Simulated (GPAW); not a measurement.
## Core-hole calculation of the Ag L₃ edge in TiAg (P4/mmm)

What does one-electron theory with a core hole give for the Ag L₃ edge of TiAg (P4/mmm)?

Program: GPAW 26.7.0. Level of theory: X-ray absorption from dipole matrix elements to empty bands, plane-wave PAW PBE. Results are calculated unless marked as measured.

## (1) Set-up

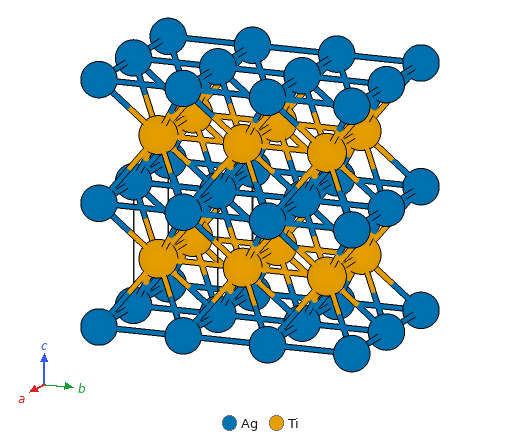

The starting structure, seen slightly off an axis (silver blue, titanium orange). 2×3×2 cells are drawn. Some periodic images of atoms are drawn too.

As a file:

```cif
data_structure
_symmetry_space_group_name_H-M 'P 1'
_symmetry_Int_Tables_number 1
_cell_length_a 2.9020
_cell_length_b 2.9020
_cell_length_c 4.0770
_cell_angle_alpha 90.000
_cell_angle_beta 90.000
_cell_angle_gamma 90.000
_cell_volume 34.33
loop_
_atom_site_label
_atom_site_type_symbol
_atom_site_fract_x
_atom_site_fract_y
_atom_site_fract_z
_atom_site_occupancy
Ag1 Ag 0.00000 0.00000 0.00000 1
Ti2 Ti 0.50000 0.50000 0.50000 1
```

## (2) Ground state of the crystal

A plain self-consistent run shows whether there is a gap, which decides the set-up of the core-hole run.

Contents of scf.py:

```python
import numpy as np
from ase import Atoms
from ase.parallel import parprint, paropen
from gpaw import GPAW, PW, FermiDirac, Mixer, MixerDif, setup_paths
from gpaw.test import gen
setup_paths.insert(0, '.')
gen('Ag', name='nch2p', xcname='PBE', corehole=(2, 1, 0), write_xml=True)
from gpaw.mpi import world
world.barrier()

atoms = Atoms('AgTi',
    cell=[[2.902, 0, 0],
     [0, 2.902, 0],
     [0, 0, 4.077]],
    scaled_positions=[[0, 0, 0],
     [0.5, 0.5, 0.5]],
    pbc=True)
atoms.calc = calc = GPAW(legacy_gpaw=True, mode=PW(430), xc='PBE', setups={0: 'nch2p'},
    kpts={'size': (9, 9, 6), 'gamma': True}, occupations=FermiDirac(0.05),
    charge=0, mixer=Mixer(0.1, 5, 50), maxiter=150,
    convergence={'density': 0.0001}, txt='scf.txt')
energy = atoms.get_potential_energy() + calc.get_reference_energy()
ef = calc.get_fermi_level()
out = dict(energy=energy, fermi=ef, forces=atoms.get_forces().tolist())
parprint(f'all-electron energy {energy:.4f} eV, Fermi level {ef:.4f} eV')
ev = np.array([[calc.get_eigenvalues(k, s) for k in range(len(calc.get_ibz_k_points()))] for s in range(calc.get_number_of_spins())])
out['homo'], out['lumo'], out['counts'] = ev[ev < ef].max(), ev[ev > ef].min(), sorted(set((ev < ef).sum((0, 2)).tolist()))
out['filled'] = (ev[:, 0] < ef).sum(1).tolist()
import json
with paropen('out.json', 'w') as f:
    json.dump(out, f)
```

Run with:

```
> OMP_NUM_THREADS=1 mpirun -n 4 gpaw python scf.py
```

Numbers of over 12 decimals in the logs are rounded to 6 here.

What it wrote:

```text
Input parameters:
  convergence: {density: 0.0001}
  kpts: {gamma: True,
         size: (9, 9, 6)}
  maxiter: 150
  mixer: {backend: pulay,
          beta: 0.1,
          method: separate,
          nmaxold: 5,
          weight: 50}
  mode: {ecut: 430.0,
         name: pw}
  occupations: {fixmagmom: False,
                name: fermi-dirac,
                width: 0.05}
  setups: {0: nch2p}
  xc: PBE

Initialize ...

[... PAW data sets ...]

Reference energy: -167821.841933  # eV

Spin-paired calculation

[... convergence settings ...]
Symmetries present (total): 16
  [... symmetry matrices ...]

486 k-points: 9 x 9 x 6 Monkhorst-Pack grid + [0.000000,0.000000,1/12]
60 k-points in the irreducible part of the Brillouin zone
       k-points in crystal coordinates                weights
   0:     0.00000000    0.00000000    0.00000000          1/486
   1:     0.00000000    0.00000000    0.16666667          2/486
   2:     0.00000000    0.00000000    0.33333333          2/486
   3:     0.00000000    0.00000000    0.50000000          1/486
   4:     0.11111111    0.00000000    0.00000000          4/486
   5:     0.11111111    0.00000000    0.16666667          8/486
   6:     0.11111111    0.00000000    0.33333333          8/486
   7:     0.11111111    0.00000000    0.50000000          4/486
   8:     0.11111111    0.11111111    0.00000000          4/486
   9:     0.11111111    0.11111111    0.16666667          8/486
          ...
  59:     0.44444444    0.44444444    0.50000000          4/486

Wave functions: Plane wave expansion
  Cutoff energy: 430.000 eV
  Number of coefficients (min, max): 673, 710
  Pulay-stress correction: 0.000000 eV/Ang^3 (de/decut=0.000000)
  Using FFTW library
  Wavefunction extrapolation:
    Improved wavefunction reuse through dual PAW basis

Occupation numbers: Fermi-Dirac:
  width: 0.0500  # eV

Eigensolver
   Davidson(niter=2)

Densities:
  Coarse grid: 14*14*20 grid
  Fine grid: 28*28*40 grid
  Total Charge: 0.000000

Density mixing:
  Method: separate
  Backend: pulay
  Linear mixing parameter: 0.1
  old densities: 5
  Width of damping distribution: 1.1
  Damping of long wavelength oscillations: 50

[... Hamiltonian set-up ...]
Number of atoms: 2
Number of atomic orbitals: 25
Number of bands in calculation: 22
Number of valence electrons: 29
Bands to converge: occupied

... initialized

Initializing position-dependent things.

Density initialized from atomic densities
Creating initial wave functions:
  22 bands from LCAO basis set

Positions:
   0 Ag     0.000000    0.000000    0.000000    ( 0.0000,  0.0000,  0.0000)
   1 Ti     1.451000    1.451000    2.038500    ( 0.0000,  0.0000,  0.0000)

Unit cell:
           periodic     x           y           z      points  spacing
  1. axis:    yes    2.902000    0.000000    0.000000    14     0.2073
  2. axis:    yes    0.000000    2.902000    0.000000    14     0.2073
  3. axis:    yes    0.000000    0.000000    4.077000    20     0.2039

  Lengths:   2.902000   2.902000   4.077000
  Angles:   90.000000  90.000000  90.000000

Effective grid spacing dv^(1/3) = 0.2061

iter:   1   -10.995849
iter:   2    -9.759349   -1.49  -1.29
iter:   3    -9.399864   -2.06  -1.46
iter:   4    -9.318128   -2.24  -1.69
iter:   5    -9.319256   -3.07  -2.01
iter:   6    -9.308230c  -3.10  -2.05
iter:   7    -9.304859c  -4.34  -2.70
iter:   8    -9.302762c  -3.87  -2.75
iter:   9    -9.302284c  -4.35  -3.15
iter:  10    -9.302214c  -5.10  -3.26
iter:  11    -9.302217c  -6.19  -3.72
iter:  12    -9.302215c  -6.50  -3.77
iter:  13    -9.302219c  -6.80  -3.89
iter:  14    -9.302215c  -7.26  -4.12c
iter:  15    -9.302212c  -7.99c -4.66c

Converged after 15 iterations.

Dipole moment: (-0.000000, -0.000000, -0.000000) |e|*Ang

Energy contributions relative to reference atoms: (reference = -167821.841933)

Kinetic:         -1.350802
Potential:       -0.627615
External:        +0.000000
XC:              -7.587945
Entropy (-ST):   -0.023804
Local:           +0.276052
SIC:             +0.000000
--------------------------
Free energy:     -9.314114
Extrapolated:    -9.302212

Showing only first 2 kpts
 Kpt  Band  Eigenvalues  Occupancy
  0    12      4.76835    2.00000
  0    13      8.09675    1.99992
  0    14      8.52504    1.66042
  0    15     10.60696    0.00000

  1    12      4.77311    2.00000
  1    13      7.93038    2.00000
  1    14      8.02372    1.99998
  1    15     10.05007    0.00000

Fermi level: 8.60439

No gap
No difference between direct/indirect transitions

Forces in eV/Ang:
  0 Ag    0.00000    0.00000    0.00000
  1 Ti   -0.00000   -0.00000    0.00000
Scalar-relativistic atomic PBE calculation for Ag (Silver, Z=47)
Core hole in 2p state (2p occupation: 6.0)
750 radial gridpoints.
|------------------------------------------------|
|------------------------------------------------|
[... the atom generator's iteration count ...]

Energy contributions:
-------------------------
Kinetic:    +5516.585428
XC:          -149.054870
Potential: -10681.402756
-------------------------
Total:      -5313.872198

state      eigenvalue         ekin         rmax
-----------------------------------------------
1s^2.0 :  -929.931437  1181.756001        0.020
2s^2.0 :  -136.960318   243.408715        0.114
2p^6.0 :  -122.941722   232.206907        0.091
3s^2.0 :   -25.108716    67.610154        0.333
3p^6.0 :   -20.489345    62.715017        0.326
3d^10.0:   -13.174509    56.521016        0.274
4s^2.0 :    -3.489907    16.935971        0.823
4p^6.0 :    -2.152673    14.016611        0.877
4d^10.0:    -0.273619     7.693381        1.036
5s^1.0 :    -0.161719     1.388560        2.503
5p^0.0 :    -0.027117     0.431615        3.860
-----------------------------------------------
(units: Bohr and Hartree)

Generating PAW setup
Kinetic energy of the core from tauc = 5489.147069118633
Cutoffs:
rc(s)=2.430
rc(p)=2.510
rc(d)=2.230
rc(vbar)=2.460
rc(comp)=2.370
rc(nct)=2.510

Kinetic energy of the core states: 5354.163393
Charge: 0.0
Core electrons: 30.0
Valence electrons: 17.0
Pseudo-core charge: 0.068819
Shape function alpha=1.780
Pseudo-electron charge 6.150560
state    eigenvalue         norm
--------------------------------
5s(1) :    -0.161719     1.050490
*s    :     0.838281
4p(6) :    -2.152673     0.097467
5p(0) :    -0.027117     1.000444
4d(10):    -0.273619     0.444645
*d    :     0.726381
--------------------------------

Diagonalizing with gridspacing h=0.050

state   all-electron     PAW
-------------------------------
5s:      -0.161719    -0.161848
4p:      -2.152673    -2.153187
4d:      -0.273619    -0.274436
*f:                    0.069174
-------------------------------
all-electron energy -167831.1441 eV, Fermi level 8.6044 eV
```

Run time: 14 s. Hardware: 4 MPI ranks of Arm Neoverse N1, shared host; peak memory 0.17 GiB; 55 s of CPU time.

The mesh shows no gap, so the system is treated as a metal and the core electron is put at the Fermi level (neutral cell).

## (3) Spectrum without a core hole, Ag atom 1

This cheap baseline ignores the attraction of the hole: it shows the absorber's empty states as they are in the ground state. The data set with a hole of occupation 0 only carries the core orbital.

The absorber has 8 Ti at 2.89 Å and 4 Ag at 2.90 Å (cuboctahedral, site symmetry 4/mmm).

Contents of xas.py:

```python
import numpy as np
from ase import Atoms
from ase.parallel import parprint, paropen
from gpaw import GPAW, PW, FermiDirac, Mixer, MixerDif, setup_paths
from gpaw.test import gen
setup_paths.insert(0, '.')
gen('Ag', name='nch2p', xcname='PBE', corehole=(2, 1, 0), write_xml=True)
from gpaw.mpi import world
world.barrier()

atoms = Atoms('AgTi',
    cell=[[2.902, 0, 0],
     [0, 2.902, 0],
     [0, 0, 4.077]],
    scaled_positions=[[0, 0, 0],
     [0.5, 0.5, 0.5]],
    pbc=True)
atoms.calc = calc = GPAW(legacy_gpaw=True, mode=PW(430), xc='PBE', setups={0: 'nch2p'},
    kpts={'size': (12, 12, 8), 'gamma': True}, occupations=FermiDirac(0.1),
    charge=0, mixer=Mixer(0.1, 5, 50), maxiter=150,
    convergence={'density': 0.0001}, txt='scf.txt')
energy = atoms.get_potential_energy() + calc.get_reference_energy()
ef = calc.get_fermi_level()
out = dict(energy=energy, fermi=ef, forces=atoms.get_forces().tolist())
parprint(f'all-electron energy {energy:.4f} eV, Fermi level {ef:.4f} eV')
ev = np.array([[calc.get_eigenvalues(k, s) for k in range(len(calc.get_ibz_k_points()))] for s in range(calc.get_number_of_spins())])
out['homo'], out['lumo'], out['counts'] = ev[ev < ef].max(), ev[ev > ef].min(), sorted(set((ev < ef).sum((0, 2)).tolist()))
out['filled'] = (ev[:, 0] < ef).sum(1).tolist()

from ase.units import Ha
from gpaw.xas import dipole_matrix_elements
nb = int(calc.get_number_of_electrons() / 2) + 29
top = nb
nscf = calc.fixed_density(kpts={'size': (9, 9, 6), 'gamma': True},
    convergence={'eigenstates': 1.0}, txt='nscf.txt')
nscf.diagonalize_full_hamiltonian(nbands=nb)
cell = atoms.cell.array
ops = [cell.T @ U.T @ np.linalg.inv(cell.T) for U in nscf.wfs.kd.symmetry.op_scc]
E = np.arange(-25, 34, 0.1)
fwhm = np.interp(E, [4, 25], [2.4, 3.5])
Y, X, zero, highest = 0, 0, 1e9, 1e9
for spin in range(nscf.get_number_of_spins()):
    wfs = nscf.wfs
    A = dipole_matrix_elements(wfs.setups[0])
    eps = np.zeros((wfs.kd.nibzkpts, nb))
    d = np.zeros((3, A.shape[1], wfs.kd.nibzkpts, nb), complex)
    for kpt in wfs.kpt_u:
        if kpt.s == spin and 0 in kpt.P_ani:
            eps[kpt.k] = kpt.eps_n * Ha
            d[:, :, kpt.k] = (kpt.weight * wfs.nspins / 2) ** 0.5 * np.inner(A, kpt.P_ani[0])
    world.sum(eps)
    world.sum(d)
    T = np.einsum('amkn,bmkn->abkn', d, d.conj()).real
    T = sum(np.einsum('ai,ijkn,bj->abkn', R, T, R) for R in ops) / len(ops)
    empty = eps > ef
    zero, highest = min(zero, eps[empty].min()), min(highest, eps[:, top - 1].min())
    lines = [(eps, T, empty)] if spin == 0 else lines + [(eps, T, empty)]
for eps, T, empty in lines:
    f = np.einsum('aakn->akn', T).reshape(3, -1)
    x = eps.ravel() - zero
    w = np.interp(x, E, fwhm) / 2.35482
    g = np.exp(-0.5 * ((E[:, None] - x) / w) ** 2) / (w * (2 * np.pi) ** 0.5)
    Y = Y + (f * empty.ravel()) @ g.T
    X = X + (f * ~empty.ravel()) @ g.T
out.update(E=E.round(2).tolist(), xas=Y.tolist(), xes=X.tolist(), zero=zero, valid=highest - zero, nk=len(eps), nb=nb)
for i in range(0, len(E), 10):
    parprint(f'{E[i]:7.2f}', *(f'{v:10.3e}' for v in Y[:, i]))
import json
with paropen('out.json', 'w') as f:
    json.dump(out, f)
```

Run with:

```
> OMP_NUM_THREADS=1 mpirun -n 4 gpaw python xas.py
```

What it wrote:

```text
Input parameters:
  convergence: {density: 0.0001}
  kpts: {gamma: True,
         size: (12, 12, 8)}
  maxiter: 150
  mixer: {backend: pulay,
          beta: 0.1,
          method: separate,
          nmaxold: 5,
          weight: 50}
  mode: {ecut: 430.0,
         name: pw}
  occupations: {fixmagmom: False,
                name: fermi-dirac,
                width: 0.1}
  setups: {0: nch2p}
  xc: PBE

Initialize ...

[...]
*d    :     0.726381
--------------------------------

Diagonalizing with gridspacing h=0.050

state   all-electron     PAW
-------------------------------
5s:      -0.161719    -0.161848
4p:      -2.152673    -2.153187
4d:      -0.273619    -0.274436
*f:                    0.069174
-------------------------------
all-electron energy -167831.1408 eV, Fermi level 8.6487 eV
[...]
32.00  3.579e-06  3.579e-06  3.445e-06
  33.00  3.581e-06  3.581e-06  3.440e-06
[key lines of the parts left out:]
Converged after 14 iterations.
Dipole moment: (-0.000000, -0.000000, 0.000000) |e|*Ang
Free energy:     -9.348238
Fermi level: 8.64871
```

Run time: 45 s. Hardware: 4 MPI ranks; peak memory 0.24 GiB.

The Ag L₃ spectrum, Ag atom 1, no core hole (energy from the lowest empty level; intensity scaled to a mean of 1 over the first 20 eV; polarised curves are means over the symmetry-equivalent atoms):

```
E (eV)  isotropic  ε ⊥ c  ε ∥ c
  -2.0       0.05   0.04   0.05
  -0.5       0.56   0.54   0.61
   1.0       1.38   1.33   1.48
   2.5       1.22   1.17   1.32
   4.0       0.65   0.64   0.66
   5.5       0.62   0.64   0.58
   7.0       0.85   0.83   0.87
   8.5       1.08   1.06   1.12
  10.0       1.21   1.20   1.21
  11.5       1.16   1.16   1.17
  13.0       1.07   1.07   1.07
  14.5       0.96   0.96   0.96
  16.0       0.94   0.95   0.91
  17.5       1.02   1.03   1.01
  19.0       0.91   0.91   0.90
  20.5       0.78   0.79   0.77
  22.0       1.02   1.02   1.01
  23.5       1.24   1.24   1.24
  25.0       1.20   1.19   1.21
  26.5       1.03   1.03   1.04
  28.0       0.87   0.87   0.88
  29.5       0.84   0.84   0.84
  31.0       0.87   0.88   0.86
```

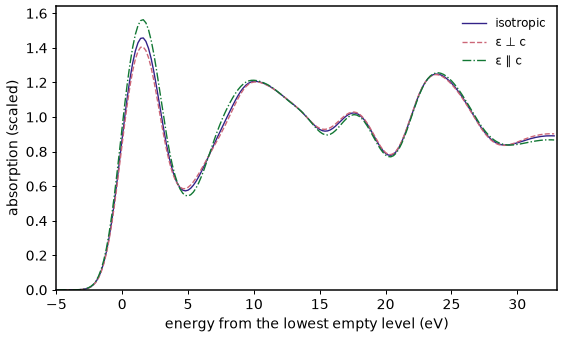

The Ag L₃ edge, Ag atom 1, no core hole: main maxima at 1.6, 10.0 and 23.8 eV.

Main maxima below 30 eV (height): 1.6 eV (1.46), 10.0 eV (1.21), 17.6 eV (1.02) and 23.8 eV (1.25). At an L edge the dipole rule selects empty d and s states; the absorber's d shell is nominally full, so the onset shows only d character mixed into the empty bands.

The same matrix elements for filled bands give the Ag L₃ emission of Ag atom 1 (ground-state approximation; energy from the lowest empty level, largest value 1):

```csv
E (eV),emission
-24.0,0.00
-22.5,0.00
-21.0,0.00
-19.5,0.00
-18.0,0.00
-16.5,0.00
-15.0,0.00
-13.5,0.00
-12.0,0.00
-10.5,0.00
-9.0,0.00
-7.5,0.11
-6.0,0.71
-4.5,0.91
-3.0,0.27
-1.5,0.07
0.0,0.04
1.5,0.01
3.0,0.00
```

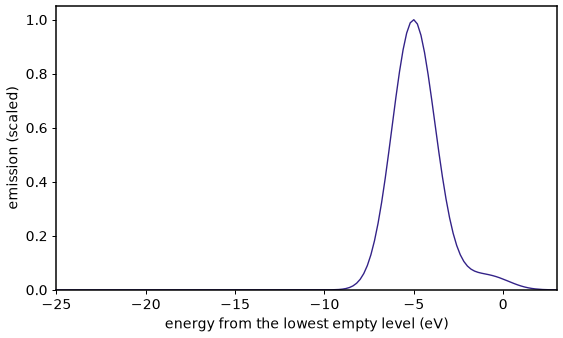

X-ray emission from the filled bands.

Emission maxima: -5.0 eV (1.00).

## (4) Reference energy of the supercell

The photon energy needs a difference of total energies, so the cell and mesh of the coming hole run are first run without a hole.

Edit scf.py of step 2 so:

```diff
@@ -10,11 +10,25 @@
 
-atoms = Atoms('AgTi',
-    cell=[[2.902, 0, 0],
-     [0, 2.902, 0],
-     [0, 0, 4.077]],
+atoms = Atoms('Ag8Ti8',
+    cell=[[5.804, 0, 4.077],
+     [0, 5.804, 4.077],
+     [-5.804, 0, 4.077]],
     scaled_positions=[[0, 0, 0],
-     [0.5, 0.5, 0.5]],
+     [0.5, 0, 0.5],
+     [0.25, 0, 0.75],
+     [0.25, 0.5, 0.25],
+     [0.75, 0, 0.25],
+     [0, 0.5, 0.5],
+     [0.75, 0.5, 0.75],
+     [0.5, 0.5, 0],
+     [0.25, 0.25, 0],
+     [0.75, 0.25, 0.5],
+     [0.5, 0.25, 0.75],
+     [0.5, 0.75, 0.25],
+     [0, 0.25, 0.25],
+     [0.25, 0.75, 0.5],
+     [0, 0.75, 0.75],
+     [0.75, 0.75, 0]],
     pbc=True)
 atoms.calc = calc = GPAW(legacy_gpaw=True, mode=PW(430), xc='PBE', setups={0: 'nch2p'},
-    kpts={'size': (9, 9, 6), 'gamma': True}, occupations=FermiDirac(0.05),
+    kpts={'size': (4, 4, 4), 'gamma': True}, occupations=FermiDirac(0.1),
     charge=0, mixer=Mixer(0.1, 5, 50), maxiter=150,
```

Run with:

```
> OMP_NUM_THREADS=1 mpirun -n 4 gpaw python scf.py
```

What it wrote:

```text
Input parameters:
  convergence: {density: 0.0001}
  kpts: {gamma: True,
         size: (4, 4, 4)}
  maxiter: 150
  mixer: {backend: pulay,
          beta: 0.1,
          method: separate,
          nmaxold: 5,
          weight: 50}
  mode: {ecut: 430.0,
         name: pw}
  occupations: {fixmagmom: False,
                name: fermi-dirac,
                width: 0.1}
  setups: {0: nch2p}
  xc: PBE

Initialize ...

[...]
*s    :     0.838281
4p(6) :    -2.152673     0.097467
5p(0) :    -0.027117     1.000444
4d(10):    -0.273619     0.444645
*d    :     0.726381
--------------------------------

Diagonalizing with gridspacing h=0.050

state   all-electron     PAW
-------------------------------
5s:      -0.161719    -0.161848
4p:      -2.152673    -2.153187
4d:      -0.273619    -0.274436
*f:                    0.069174
-------------------------------
all-electron energy -1342649.2075 eV, Fermi level 8.6409 eV
[key lines of the parts left out:]
Converged after 20 iterations.
Dipole moment: (0.000000, -0.000000, -0.000000) |e|*Ang
Free energy:    -74.842683
Fermi level: 8.64088
```

Elapsed: 5.3 min, on 4 MPI ranks; peak memory 0.43 GiB; 21 min of CPU time.

Reference energy: -1342649.208 eV with the cores included.

(Continued in part 2 of 3.)

[Banner, clock and machine lines of the logs are left out without a mark of their own.]

[Logs are printed without paths, hosts, clocks, repeated set-up lines and the standing remarks that a program may print on its own settings, such as how far it seeks lower states.]

[Hosts, paths, dates, database ids (printed as entryN), source tags and the programs' standing remarks are cut or masked in the printed files.]

[Lists of maxima count a maximum above −3 eV only where it reaches 4 % of the highest in the window and stands out from its surroundings by 2 % of it (1.5 % where it reaches 55 %); shoulders and weaker maxima are passed over, and of the rest the first, up to two pre-edge ones and the few strongest are named.]
